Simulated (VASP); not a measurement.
# W: electron bands

Tungsten (W) (space group Pm3̄n, No. 223), a = 5.083 Å. The bands below were computed with r²SCAN in VASP (6 × 6 × 6 k-points). Dots are the computed points. Zero is the Fermi level.

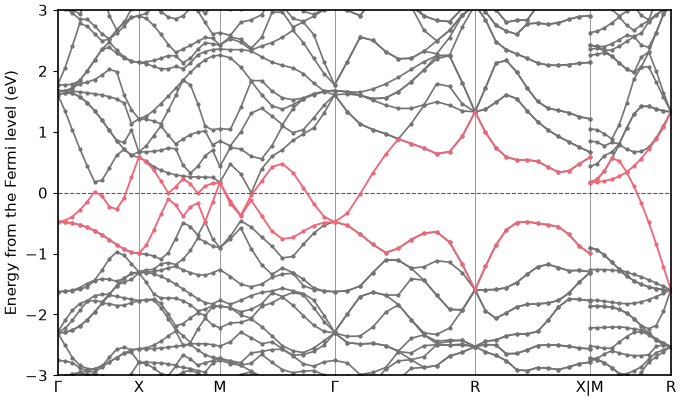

There is no gap: two bands pass through the Fermi level on the path. The lowest of them runs from −1.60 eV at R to 0.33 eV between M and R (about 45 % of the way from M). Another, higher up, runs from −0.48 eV at Γ to 1.33 eV at R. The run leaves out spin–orbit coupling, which for W splits and shifts bands noticeably. This is not the usual form of W, which has the space group Im3̄m.

Measured cost: 2.4 min on 8 MPI ranks of Intel Xeon Platinum 8488C (Sapphire Rapids), shared host (VASP, SCF and bands, r2SCAN, W, 8 atoms, k-mesh 6×6×6, cutoff 400 eV).
